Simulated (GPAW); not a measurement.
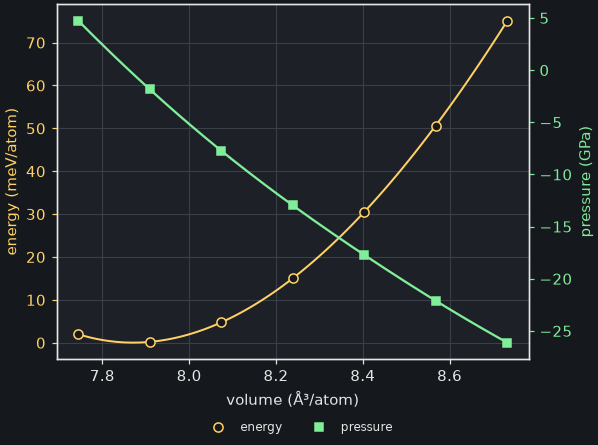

Plotted: energy and pressure against volume for CrB₄Mo, space group P6/mmm (No. 191).

Cell as given: a = 3.019 Å, b = 3.019 Å, c = 6.262 Å, α = 90.00°, β = 90.00°, γ = 120.00°; 6 atoms.

Method: PAW DFT in plane waves, on a grid or in atomic orbitals, collinear spins; energies at scaled volumes of the given cell, shape and fractions fixed, counted from the fit's minimum, third-order Birch-Murnaghan fit (GPAW 26.7.0). Level: LDA, collinear spin.

```csv
setting,value
k mesh,7×7×3
occupations,Fermi–Dirac
smearing width,0.05 eV
potentials,GPAW PAW data sets (gpaw data 1.2.1)
wave cutoff,800 eV
program settings,basis pw
```

Q: Give the fitted equation-of-state parameters.

A: A third-order Birch–Murnaghan fit gives V0 = 7.87 Å³/atom, B0 = 301 GPa and B′ = 3.8.

Q: Read off the course of the pressure.

A: It falls from 4.75 GPa at volume 7.7442 Å³/atom to −26.12 GPa at 8.7329 Å³/atom, and changes sign near 7.86 Å³/atom.

Caveats: shape and atomic fractions are frozen while scaling, which makes layered, chain and framework solids too stiff.

Cost: the LDA equation of state behind this (6 atoms in its input) took 8.3 min (wall time) on one thread of Arm Neoverse V2. The host was shared with other jobs, which can slow a run.
